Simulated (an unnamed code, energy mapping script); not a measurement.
## EuP: exchange couplings from total energies

How strongly do the moments of EuP couple under PBE+U (6 eV)? The plan is to run several orders and fit a Heisenberg model.

Calculated with the unnamed code; PBE with U = 6 eV on Eu f, ortho-atomic projectors; plane waves, U on orthogonalised atomic orbitals unless named otherwise, collinear spin, no spin–orbit coupling.

## 1. The structure

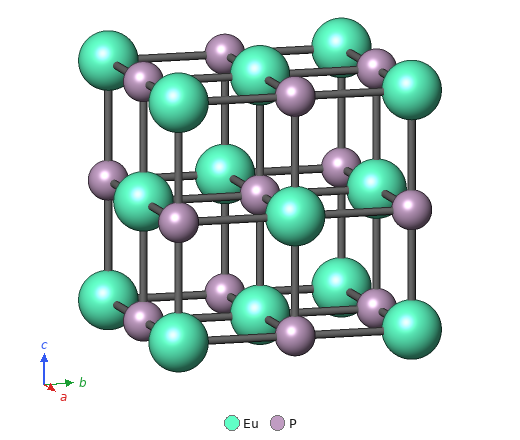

The starting structure, seen slightly off an axis (europium green, phosphorus pink). This picture shows the conventional cell, with its axes. Some periodic images of atoms are drawn too.

The cell comes from a database of computed structures, and need not be the one that the compound takes in experiment.

A Hubbard U penalises fractional filling of the shell. It raises the cost of virtual hops to the neighbours, so couplings that rest on such hops usually weaken.

## 2. A first run with parallel moments

One run in the crystal's own cell, under PBE with U = 5.4 eV on Eu f, ortho-atomic projectors, shows which elements keep a moment. Transition or f elements with 0.3 μB or more enter the spin model; moments induced on other atoms do not.

Input file input.yaml:

```yaml
crystal:
  lattice:
    - [0.0, 2.958073339, 2.958073339]
    - [2.958073339, 0.0, 2.958073339]
    - [2.958073339, 2.958073339, 0.0]
  atoms:
    - { symbol: Eu, position: [0.0, 0.0, 0.0], spin: 7.0 }
    - { symbol: P, position: [0.5, 0.5, 0.5] }
magnetization:
  spin_polarized: true
kpoints:
  mp_grid: { grid: [11, 11, 11] }
hamiltonian:
  xc: pbe
  hubbard:
    sites: [{ species: Eu, l: f, u_eff: 5.4 }]
    projectors: ortho-atomic
scf:
  occupations: { method: fermi_dirac, width: 0.1 }
output:
  eigenvalues: true
```

The run is started by

```sh
dft run input.yaml --threads 4 --pin off --max-ram 8192MiB --backend cpu --events-out ev --progress --plain --runs-dir out
```

Numbers of over 12 decimals in the logs are rounded to 6 here.

What it wrote:

```text
Engine: dft, aarch64-unknown-linux-gnu
Pseudopotentials: kind: paw
Pseudopotential: Eu, paw, valence charge 17, recommended cutoff 420 eV (normal), Eu.paw
Pseudopotential: P, paw, valence charge 5, recommended cutoff 420 eV (normal), P.paw
Functional definition: PBE
  parameter kappa = 0.804
  parameter beta = 0.066725
  exchange = pbe_x(kappa = kappa, mu = beta*pi^2/3)
  correlation = pbe_c(beta = beta)
Crystal: 2 atoms, lattice volume = 51.767 Å³
Basis set: ecut = 420 eV, 965 PW (Γ)
Bands: 21, of which v1, the nominal top of the filled ones, is band 11 counted from 1 (10 counted from 0)
Symmetry: 48 space group operations
Space group: Fm-3m (ITA 225), of the structure as read, at distance tolerance 3.7e-5 Å
Magnetic group: BNS 225.116 (UNI 1618), of the structure as read, at distance tolerance 3.7e-5 Å
k-points: 56 of 1331
Non-local potential: Eu, projectors of the file, l = 0: 3, l = 1: 2, l = 2: 2, l = 3: 3
Non-local potential: P, projectors of the file, l = 0: 2, l = 1: 2, l = 2: 2
PAW form: soft (Blöchl's): semilocal exchange-correlation on the pseudo side does not see the compensation charge
PAW one-centre angular grid: Eu, 590 points (default); XC on 64 Gauss nodes
PAW one-centre angular grid: P, 110 points (default); XC on 64 Gauss nodes
Initial density: superposition of atomic densities (chi_scale 0.1, normalization cell)
Initial wavefunctions: pseudopotential atomic-orbital guess
Functional: x = pbe(κ = 0.804, μ = 0.219515), c = pbe(β = 0.066725)
SCF iter   1: F=—  HF=-9522.862117 eV  |F-HF|=—  |Δ(HF+E_count)|=         —  Δρ=3.83e-2 (↑3.83e-2 ↓3.32e-2)  dr2=8.94e-1  dr2_m=4.01e-1  M=6.516 μB ∫|m|=6.816 μB  β_m=0.30  ethr=3.10e-3  ⟨swp⟩=5.9  Hψ=12144  notcnv=0  defer=21
preconditioner: auto → Kerker (q_TF=auto, 2.366 Å⁻¹)  [metal: Δε(μ)=0.015 eV  Ē_g=13.728 eV  σ=0.100 eV  W_gap=0.04  n_scr=14 (ndim 8)  ℏωp=23.1 eV  f_vac=0.000  D(μ)=1.39/eV (n_scr^D=14)]
spin=Collinear: Kerker preconditioning applied to the charge; magnetization (m = ρ↑ − ρ↓) channel mixes plain (no charge-response kernel on spin).
SCF iter   2: F=—  HF=-9522.933835 eV  |F-HF|=—  |Δ(HF+E_count)|=   7.17e-2  Δρ=2.56e-2 (↑2.56e-2 ↓2.31e-2)  dr2=4.26e-1  dr2_m=1.91e-1  M=6.532 μB ∫|m|=6.856 μB  β_m=0.56  ethr=3.10e-3  ⟨swp⟩=2.5  Hψ=4840  notcnv=0
SCF iter   3: F=—  HF=-9523.508851 eV  |F-HF|=—  |Δ(HF+E_count)|=   5.75e-1  Δρ=1.46e-2 (↑1.46e-2 ↓5.02e-3)  dr2=1.63e-1  dr2_m=2.28e-2  M=6.634 μB ∫|m|=6.998 μB  β_m=0.59  ethr=1.93e-3  ⟨swp⟩=3.1  Hψ=4878  notcnv=0  defer=1
SCF iter   4: F=—  HF=-9523.598698 eV  |F-HF|=—  |Δ(HF+E_count)|=   8.98e-2  Δρ=5.74e-3 (↑5.74e-3 ↓2.40e-3)  dr2=4.27e-2  dr2_m=2.86e-3  M=6.652 μB ∫|m|=7.040 μB  β_m=0.79  ethr=7.40e-4  ⟨swp⟩=2.9  Hψ=5012  notcnv=0
[...]
SCF iter   5: F=—  HF=-9523.615385 eV  |F-HF|=—  |Δ(HF+E_count)|=   8.27e-5  Δρ=2.01e-3 (↑2.01e-3 ↓2.88e-4)  dr2=1.86e-3  dr2_m=5.04e-4  M=6.562 μB ∫|m|=7.001 μB  β_m=0.78  ethr=3.56e-7  ⟨swp⟩=2.7  Hψ=4495  notcnv=0  defer=69  recentre
SCF iter   6: F=—  HF=-9523.615306 eV  |F-HF|=—  |Δ(HF+E_count)|=   7.94e-5  Δρ=1.82e-4 (↑1.82e-4 ↓1.69e-4)  dr2=9.65e-5  dr2_m=4.98e-6  M=6.574 μB ∫|m|=7.009 μB  β_m=0.66  ethr=3.56e-7  ⟨swp⟩=2.3  Hψ=3636  notcnv=0  defer=69
SCF iter   7: F=—  HF=-9523.615248 eV  |F-HF|=—  |Δ(HF+E_count)|=   5.73e-5  Δρ=1.49e-4 (↑1.49e-4 ↓3.95e-5)  dr2=2.59e-5  dr2_m=2.14e-6  M=6.573 μB ∫|m|=7.009 μB  β_m=0.83  ethr=3.56e-7  ⟨swp⟩=2.0  Hψ=2886  notcnv=0  defer=69
SCF iter   8: F=—  HF=-9523.615244 eV  |F-HF|=—  |Δ(HF+E_count)|=   4.14e-6  Δρ=1.23e-5 (↑1.23e-5 ↓4.03e-6)  dr2=1.59e-7  dr2_m=1.38e-8  M=6.572 μB ∫|m|=7.008 μB  β_m=0.92  ethr=1.18e-7  ⟨swp⟩=1.2  Hψ=2455  notcnv=0  defer=69
SCF iter   9: F=-9523.615244 eV  HF=-9523.615244 eV  |F-HF|=3.00e-10  |Δ(HF+E_count)|=   2.35e-8  Δρ=1.79e-6 (↑1.20e-6 ↓1.79e-6)  dr2=5.14e-9  dr2_m=3.02e-10  M=6.572 μB ∫|m|=7.008 μB  ethr=4.55e-10  ⟨swp⟩=7.0  Hψ=9376  notcnv=0
SCF 1 converged in 9 iterations: F = -9523.615244 eV  dr2 = 5.14e-9
[...]
SCF converged after 25 iterations (16 of them in the search for the orbital order of the open f shells)
Magnetization: 6.5716 μB (14.2858 up, 7.7142 down)
Absolute magnetization: 7.0080 μB (∫|ρ↑−ρ↓|, with the PAW one-centre terms)
Spin contamination: 0.2854 ħ² per cell (⟨S²⟩ above its minimum at these occupations)
Per-site moments (μB) at R_I (Å): [(6.676546, 1.220205), (-0.197441, 1.220205)]
Free energy (F): -9523.615244 eV
Harris-Foulkes:  -9523.615244 eV  (|F-HF|=3.00e-10)
Internal energy: -9523.545193 eV  (E = F + TS)
E sigma→0 (E₀):  -9523.580218 eV
Entropy (-TS):   -0.070051 eV (-35.026 meV/atom)
Fermi energy:    8.715039 eV
--- Per-component energies (eV) ---
  E_band       = -15.709874
  E_kinetic    = 424.954554
  E_local      = -2123.646896  (includes V_loc(G=0)·N_el)
  E_nonlocal   = 502.696718
  E_hartree    = 844.615238
  E_xc         = -240.591775
  E_vxc        = -266.018245  (∫ρ·V_xc dr)
  E_hubbard    = 0.581178  (on-site DFT+U / exact-exchange correction)
  E_vhub       = -17.200198  (the Hubbard potential's part of the band-sum identity)
  E_paw        = -6954.684445  (= ΣΔE_a)
  E_vpaw       = -225.725552  (= ΣTr[D̂ρ^β])
  E_aug_tail   = 0.000003  (compensation charges beyond the density's cutoff)
  E_ewald      = -1977.469768
  E_smearing   = -0.070051  (= −TS)
  E_closure    = -0.000000  (closes the sum)
  Σ components = -9523.615244   (vs F -9523.615244, Δ=0.00e0)
--- Band table (eV; the first three rows and the last of 112) ---
  k-point 0 ↑: bands = [... 7 lower, 7.5072, 7.5876, 7.7922, 7.7922, 7.7922, 10.3309, 10.3309, 10.3309, ... 6 higher]
  k-point 1 ↑: bands = [... 7 lower, 7.5121, 7.5931, 7.7806, 7.7806, 7.7926, 9.7523, 9.9509, 9.9509, ... 6 higher]
  k-point 2 ↑: bands = [... 7 lower, 7.5286, 7.6090, 7.7520, 7.7520, 7.7936, 8.8837, 9.3112, 9.3112, ... 6 higher]
  k-point 55 ↓: bands = [... 7 lower, 8.0141, 12.7562, 13.5432, 14.8914, 16.0337, 16.5322, 17.4736, 17.4975, ... 6 higher]
Occupation matrices written to <dir>
```

Elapsed: 41 s, on 4 threads of Arm Neoverse V1, shared host; peak memory 0.55 GiB.

Spin moment in the sphere by atom:

| atom | spin moment in the sphere (μB) |
| --- | --- |
| Eu1 | 6.68 |
| P2 | -0.20 |

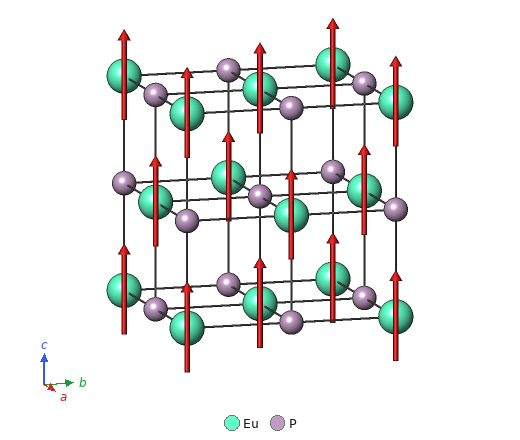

Spin moment in the sphere as arrows, the longest 6.68 μB. Up and down stand for the sign. Arrows give size and sign along the axis of quantisation, drawn up and down the page. Some periodic images of atoms are drawn too.

The run ends ferromagnetic; Eu carries the moments.

## 3. Seed run in the crystal's own cell

A corrected shell can settle in several orbital fillings. One parallel run, with an occupation width a fifth wider than the orders use, therefore is to supply the occupation matrices. All orders start from them.

input.yaml, the sections that differ from step 2:

```yaml
hamiltonian:
  xc: pbe
  hubbard:
    sites: [{ species: Eu, l: f, u_eff: 6.0 }]
    projectors: ortho-atomic
scf:
  occupations: { method: fermi_dirac, width: 0.12 }
# crystal, magnetization, kpoints, output: as in step 2
```

What it wrote:

```text
[...]
Crystal: 2 atoms, lattice volume = 51.767 Å³
Basis set: ecut = 420 eV, 965 PW (Γ)
Bands: 21, of which v1, the nominal top of the filled ones, is band 11 counted from 1 (10 counted from 0)
Symmetry: 48 space group operations
[...]
k-points: 56 of 1331
[...]
SCF iter   1: F=—  HF=-9522.721339 eV  |F-HF|=—  |Δ(HF+E_count)|=         —  Δρ=4.07e-2 (↑4.07e-2 ↓3.30e-2)  dr2=9.80e-1  dr2_m=4.12e-1  M=6.563 μB ∫|m|=6.843 μB  β_m=0.30  ethr=3.10e-3  ⟨swp⟩=5.7  Hψ=12077  notcnv=0  defer=17
[...]
SCF iter  10: F=-9523.569351 eV  HF=-9523.569351 eV  |F-HF|=5.09e-11  |Δ(HF+E_count)|=  9.93e-10  Δρ=7.13e-7 (↑7.13e-7 ↓3.73e-7)  dr2=5.26e-10  dr2_m=6.74e-11  M=6.617 μB ∫|m|=7.027 μB  ethr=6.67e-11  ⟨swp⟩=1.1  Hψ=6418  notcnv=0
SCF 1 converged in 10 iterations: F = -9523.569351 eV  dr2 = 5.26e-10
[...]
SCF converged after 27 iterations (17 of them in the search for the orbital order of the open f shells)
an eigenvalue changed by more than its tolerance at an iteration that met the thresholds in force, so the SCF went on 1 time: the last check found none over its tolerance
Magnetization: 6.6167 μB (14.3083 up, 7.6917 down)
Absolute magnetization: 7.0265 μB (∫|ρ↑−ρ↓|, with the PAW one-centre terms)
[...]
Per-site moments (μB) at R_I (Å): [(6.701986, 1.220205), (-0.186956, 1.220205)]
Free energy (F): -9523.569351 eV
[...]
Internal energy: -9523.469431 eV  (E = F + TS)
E sigma→0 (E₀):  -9523.519391 eV
Entropy (-TS):   -0.099920 eV (-49.960 meV/atom)
Fermi energy:    8.699611 eV
[...]
--- Band table (eV; the first three rows and the last of 112) ---
  k-point 0 ↑: bands = [... 7 lower, 7.3723, 7.4500, 7.6643, 7.6643, 7.6643, 10.2991, 10.2991, 10.2991, ... 6 higher]
  k-point 1 ↑: bands = [... 7 lower, 7.3792, 7.4559, 7.6525, 7.6525, 7.6646, 9.7213, 9.9226, 9.9226, ... 6 higher]
  k-point 2 ↑: bands = [... 7 lower, 7.4023, 7.4724, 7.6233, 7.6233, 7.6657, 8.8328, 9.2799, 9.2799, ... 6 higher]
  k-point 55 ↓: bands = [... 7 lower, 8.0130, 12.7781, 13.5707, 14.9196, 16.0929, 16.5890, 17.8814, 17.9307, ... 6 higher]
Occupation matrices written to <dir>
```

Elapsed: 32 s, on 4 threads; peak memory 0.52 GiB; 1.8 min of CPU time.

Numbers from this step:

```
final state                       : ferromagnetic
electrons in the corrected shells : 6.823 e
largest moment                    : 6.702 μB
```

## 4. Parallel start in cell A (4 atoms)

Each cell gets its own parallel run on the same mesh, so that most of the mesh error cancels in the differences.

Input file input.yaml:

```yaml
crystal:
  lattice:
    - [0.0, -2.958073339, -2.958073339]
    - [-2.958073339, 0.0, -2.958073339]
    - [2.958073339, 2.958073339, -5.916146678]
  atoms:
    - { symbol: Eu, position: [0.5, 0.5, 0.5], spin: 7.0 }
    - { symbol: Eu, position: [0.0, 0.0, 0.0], spin: 7.0 }
    - { symbol: P, position: [0.75, 0.75, 0.75] }
    - { symbol: P, position: [0.25, 0.25, 0.25] }
magnetization:
  spin_polarized: true
kpoints:
  mp_grid: { grid: [11, 11, 11] }
hamiltonian:
  xc: pbe
  hubbard:
    sites:
      - { species: Eu, l: f, u_eff: 6.0 }
      - { site: 0, l: f, u_eff: 6.0, starting_ns: [{ spin: up, occupation_matrix: eu1_major }, { spin: down, occupation_matrix: eu1_minor }] }
      - { site: 1, l: f, u_eff: 6.0, starting_ns: [{ spin: up, occupation_matrix: eu1_major }, { spin: down, occupation_matrix: eu1_minor }] }
    projectors: ortho-atomic
    occupation_matrices:
      eu1_major:
        matrix:
          - [0.953, 0.0, 0.0, 0.0, 0.0, 0.0, 0.0]
          - [0.0, 0.973, 0.0, 0.0, 0.0, 0.016, 0.0]
          - [0.0, 0.0, 0.973, 0.0, 0.0, 0.0, -0.016]
          - [0.0, 0.0, 0.0, 0.985, 0.0, 0.0, 0.0]
          - [0.0, 0.0, 0.0, 0.0, 0.995, 0.0, 0.0]
          - [0.0, 0.016, 0.0, 0.0, 0.0, 0.965, 0.0]
          - [0.0, 0.0, -0.016, 0.0, 0.0, 0.0, 0.965]
      eu1_minor:
        matrix:
          - [0.003, 0.0, 0.0, 0.0, 0.0, 0.0, 0.0]
          - [0.0, 0.002, 0.0, 0.0, 0.0, -0.001, 0.0]
          - [0.0, 0.0, 0.002, 0.0, 0.0, 0.0, 0.001]
          - [0.0, 0.0, 0.0, 0.001, 0.0, 0.0, 0.0]
          - [0.0, 0.0, 0.0, 0.0, 0.001, 0.0, 0.0]
          - [0.0, -0.001, 0.0, 0.0, 0.0, 0.002, 0.0]
          - [0.0, 0.0, 0.001, 0.0, 0.0, 0.0, 0.002]
scf:
  occupations: { method: fermi_dirac, width: 0.1 }
output:
  eigenvalues: true
  write_density: true
  write_potential: true
  elf: true
  volumetric_format: npy
```

What it wrote:

```text
Warning: crystal.symmetry: narrowed to the stabiliser of the occupation matrices — unitary ops 24 → 8; lowered by the specified shells (site 0, l: f), (site 1, l: f); largest admitted image defect 3.1e-15, smallest excluded 5.1e-4 — at a rounding scale rather than a splitting's, so precision (not physics) most likely lowered the group: (i) a fixed point transcribed at too few decimals — re-emit the block at full precision (to 7 decimals or more, rounded to nearest) from a symmetrised source (a converged report's `n_mat` / `n_mat_spinor`) (of a frozen-density pass: in the run whose state it reads); [rest of the remark cut]
[...]
Crystal: 4 atoms, lattice volume = 103.535 Å³
Basis set: ecut = 420 eV, 1973 PW (Γ)
Bands: 35, of which v1, the nominal top of the filled ones, is band 22 counted from 1 (21 counted from 0)
Symmetry: 8 space group operations
k-points: 366 of 1331
[...]
Starting moments: Σ|m| = 14 μB on 2 of 4 sites
[...]
SCF iter   1: F=—  HF=-19042.896631 eV  |F-HF|=—  |Δ(HF+E_count)|=         —  Δρ=2.82e-1 (↑2.82e-1 ↓2.15e-1)  dr2=4.68e0  dr2_m=5.83e1  M=14.883 μB ∫|m|=14.883 μB  β_m=1.00  ethr=3.10e-3  ⟨swp⟩=6.5  Hψ=112473  notcnv=0  defer=11
[...]
SCF iter  11: F=—  HF=-19047.074585 eV  |F-HF|=—  |Δ(HF+E_count)|=   3.50e-2  Δρ=2.80e-4 (↑2.80e-4 ↓2.61e-4)  dr2=2.85e-5  dr2_m=5.95e-5  M=13.240 μB ∫|m|=14.044 μB  β_m=0.30  ethr=3.65e-6  ⟨swp⟩=2.5  Hψ=45218  notcnv=0  defer=1862
[...]
spin-set hold released at iteration 11 (site moments contracting): the magnetisation degrees of freedom join the quasi-Newton model from the next iteration; the mixer history was flushed
SCF iter  12: F=—  HF=-19047.091201 eV  |F-HF|=—  |Δ(HF+E_count)|=   1.66e-2  Δρ=5.07e-4 (↑5.07e-4 ↓3.14e-4)  dr2=5.45e-4  dr2_m=4.02e-5  M=13.247 μB ∫|m|=14.051 μB  β_m=0.65  ethr=6.48e-8  ⟨swp⟩=3.5  Hψ=58773  notcnv=0  defer=1860
[...]
SCF iter  18: F=-19047.108142 eV  HF=-19047.108142 eV  |F-HF|=2.85e-9  |Δ(HF+E_count)|=   1.44e-7  Δρ=2.66e-6 (↑2.56e-6 ↓2.66e-6)  dr2=7.67e-9  dr2_m=4.85e-9  M=13.226 μB ∫|m|=14.057 μB  ethr=2.01e-10  ⟨swp⟩=1.7  Hψ=75628  notcnv=0
SCF 1 converged in 18 iterations: F = -19047.108142 eV  dr2 = 7.67e-9
[...]
SCF converged after 18 iterations
[...]
Magnetization: 13.2256 μB (28.6128 up, 15.3872 down)
Absolute magnetization: 14.0568 μB (∫|ρ↑−ρ↓|, with the PAW one-centre terms)
[...]
Per-site moments (μB) at R_I (Å): [(6.702193, 1.220205), (6.702193, 1.220205), (-0.189364, 1.220205), (-0.189364, 1.220205)]
Free energy (F): -19047.108142 eV
[...]
Internal energy: -19046.970437 eV  (E = F + TS)
E sigma→0 (E₀):  -19047.039290 eV
Entropy (-TS):   -0.137705 eV (-34.426 meV/atom)
Fermi energy:    8.688340 eV
[...]
--- Specified on-site occupations, and those of the state reported ---
  electrons in the specified blocks: 13.6440 specified, 13.6485 found
  site 0 (l=f) ↑: largest change of an orbital's occupation 0.0009; electrons 6.8090 specified, 6.8125 found; spectral distance 0.0014
[...]
site 0 (l=f) ↓: largest change of an orbital's occupation 0.0009; electrons 0.0130 specified, 0.0117 found; spectral distance 0.0011
[...]
--- Band table (eV; the first three rows and the last of 732) ---
  k-point 0 ↑: bands = [... 18 lower, 7.6677, 7.6677, 7.6687, 7.6736, 7.7484, 7.7484, 7.8135, 7.8135, ... 9 higher]
  k-point 1 ↑: bands = [... 18 lower, 7.6647, 7.6647, 7.6688, 7.6735, 7.6775, 7.6775, 7.8360, 7.9092, ... 9 higher]
  k-point 2 ↑: bands = [... 18 lower, 7.6044, 7.6044, 7.6559, 7.6559, 7.6691, 7.6732, 7.8704, 8.0582, ... 9 higher]
  k-point 365 ↓: bands = [... 18 lower, 14.7473, 14.9822, 15.2048, 15.4901, 16.0286, 16.2060, 16.4563, 16.6204, ... 9 higher]
Occupation matrices written to <dir>
```

Wall time 2 min (4 threads); peak memory 2.2 GiB.

Spin moment in the sphere by atom:

| atom | spin moment in the sphere (μB) |
| --- | --- |
| Eu1 | 6.70 |
| Eu2 | 6.70 |
| P3 | -0.19 |
| P4 | -0.19 |

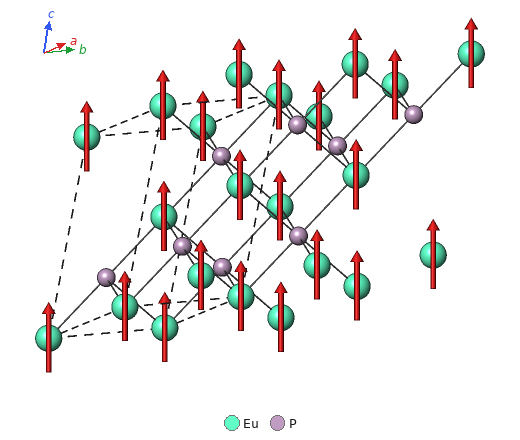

Spin moment in the sphere as arrows, the longest 6.70 μB. Up and down stand for the sign. Arrows give size and sign along the axis of quantisation, drawn up and down the page. Bonds to atoms that aren't drawn are left out. 2×2×1 cells are drawn. Some periodic images of atoms are drawn too.

The run ends ferromagnetic.

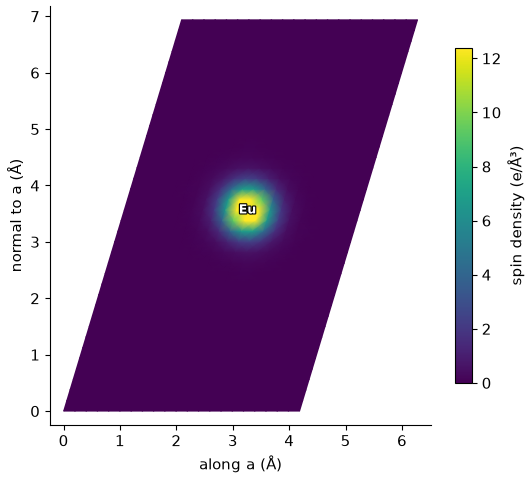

Spin density in the ac plane at fractional y = 0.000, with atoms of Eu within 0.2 Å of it. The map starts off the cell's origin, so that atoms lie inside it.

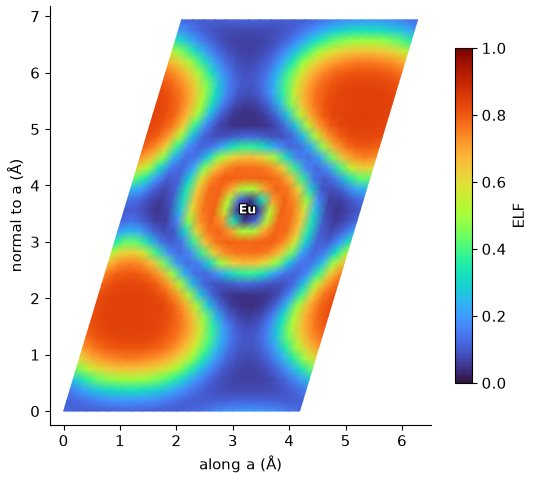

ELF in the ac plane at fractional y = 0.000, with atoms of Eu within 0.2 Å of it. It is the smooth field of the valence electrons, not physical close to the nuclei. The map starts off the cell's origin, so that atoms lie inside it.

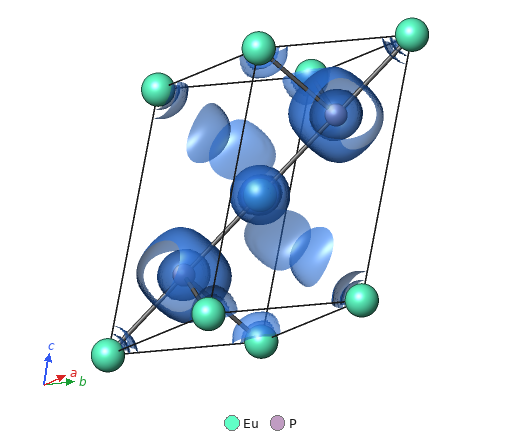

Surface of ELF = 0.76. Bonds to atoms that aren't drawn are left out.

(Continued in part 2 of 3.)

[Logs and program files are shortened in this print: banners, set-up blocks, solver, clock and traceback lines can be left out without a mark of their own.]

[Logs are printed without paths, hosts, clocks, repeated set-up lines and the standing remarks that a program may print on its own settings, such as how far it seeks lower states.]

[Hosts, paths, dates, database ids (printed as entryN), source tags and the programs' standing remarks are cut or masked in the printed files.]

[Where a cell is said to come from a database of computed structures, the database is the Materials Project.]
